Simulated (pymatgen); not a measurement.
# CdSe seen with X-rays and with neutrons

CdSe, cubic, space group F4̄3m (No. 216), with a = 6.141 Å (computed by DFT). The two patterns below are simulations from the same structure, for Fe Kα radiation (1.9373 Å) and neutrons of 1.225 Å (without magnetic scattering). The axis Q = 4π sin θ/λ doesn’t depend on the wavelength, so lines of the same planes stand at the same place.

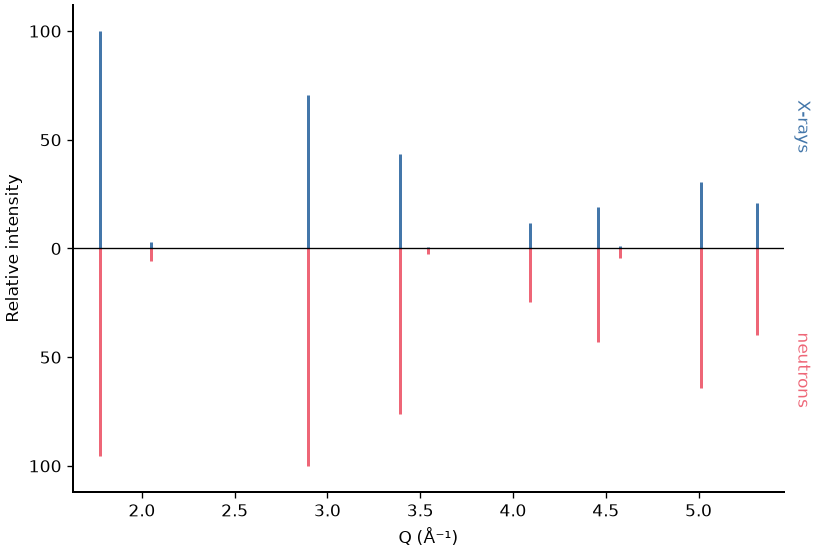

In the range that both cover, (111) (d = 3.545 Å) is the strongest line with X-rays and (220) (d = 2.171 Å) with neutrons. (422) goes from 30 % with X-rays to 64 % with neutrons. X-rays scatter from electrons, so Cd with 48 of them outweighs Se with 34, and the atoms' scattering falls off towards high Q. Neutrons scatter from nuclei, without such a fall-off, and with scattering lengths that have nothing to do with the number of electrons: 4.9 fm for Cd and 8.0 fm for Se. The X-ray pattern was computed with the atoms at rest, the neutron pattern with B factors of 0.6 to 0.7 Å². Both patterns are scaled to their strongest line in the range shown; lines under about 1 % are missing.

Wall times of the underlying runs (pymatgen, CdSe), all on 1 thread of Arm Neoverse V2, shared host:

| run | wall time |
| --- | --- |
| X-ray powder pattern | 1.5 s |
| neutron powder pattern | 1.6 s |
